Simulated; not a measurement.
# Relaxation around As on the Ge site in Ge₃N₄

As on the Ge site in Ge₃N₄, a crystal with space group P6₃/m: charge state +1, in a supercell of 56 atoms. The atoms were relaxed with PBEsol.

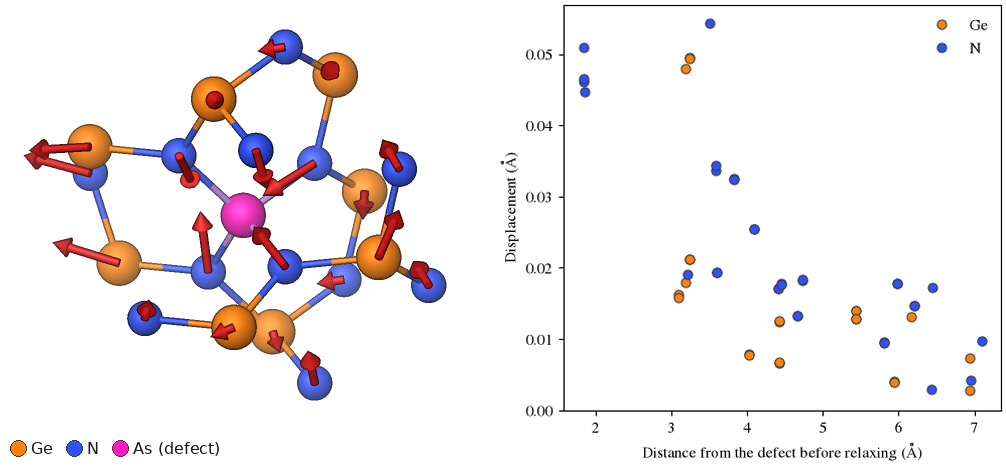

Left: the surroundings of the defect before relaxing, with arrows 28 times as long as the displacements. Right: how far each other atom moves.

The nearest neighbours of the As atom are four N. Their distance from it shrinks from 1.84 to 1.80 Å on average. The largest displacement of another atom is 0.05 Å; beyond 4.0 Å, half the shortest distance between a defect and its periodic image, no atom moves by more than 0.03 Å.

Cost of the run (relaxation of atoms, PBEsol, Ge23AsN32, 56 atoms, charge +1, k-mesh 1×1×1, cutoff 420 eV): 57 s of wall time on 4 threads of Intel Xeon Platinum 8375C at 2.90GHz (Ice Lake), shared host.
